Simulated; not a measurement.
# ZnS: density of states, PBE, r²SCAN and LDA

ZnS (space group P6₃mc, No. 186); a = 3.812 Å and c = 18.690 Å. The same cell was run with PBE, r²SCAN and LDA. Each set counts from its own valence-band top. Curves are smoothed (Gaussian, σ = 0.1 eV).

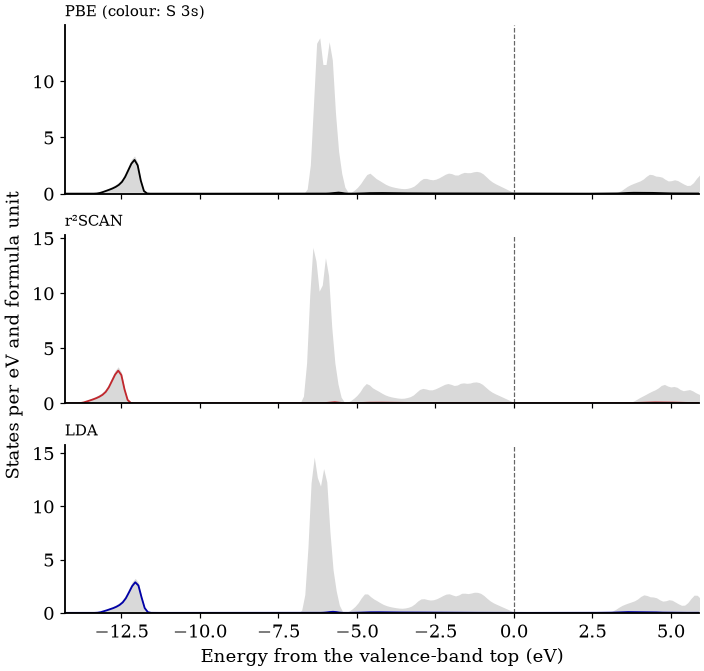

Means are taken over the group of filled bands that holds most of a shell.

| level | gap (eV) | mean energy of filled S 3s (eV) | mean energy of filled Zn 3d (eV) | mean energy of filled S 3p (eV) |
| --- | --- | --- | --- | --- |
| PBE | 2.16 | −12.25 | −5.79 | −2.73 |
| r²SCAN | 2.72 | −12.77 | −5.92 | −2.79 |
| LDA | 1.91 | −12.21 | −5.96 | −2.76 |

r²SCAN gives the widest gap, 2.72 eV, and LDA the narrowest, 1.91 eV. Counted from the valence-band top, the filled S 3s states lie at −12.21 eV on average with LDA and at −12.77 eV with r²SCAN.

ZnS normally takes another structure (F4̄3m).

Unless a measurement is named, the values are calculated.

Run times and hardware (SCF, bands and DOS, ZnS, 12 atoms, k-mesh 6×6×2, dense mesh 12×12×2), all on 4 threads of Arm Neoverse V2, shared host:

| level | cutoff | wall time |
| --- | --- | --- |
| PBE | 420 eV | 84 s |
| r2SCAN | 500 eV | 2.2 min |
| LDA | 420 eV | 83 s |
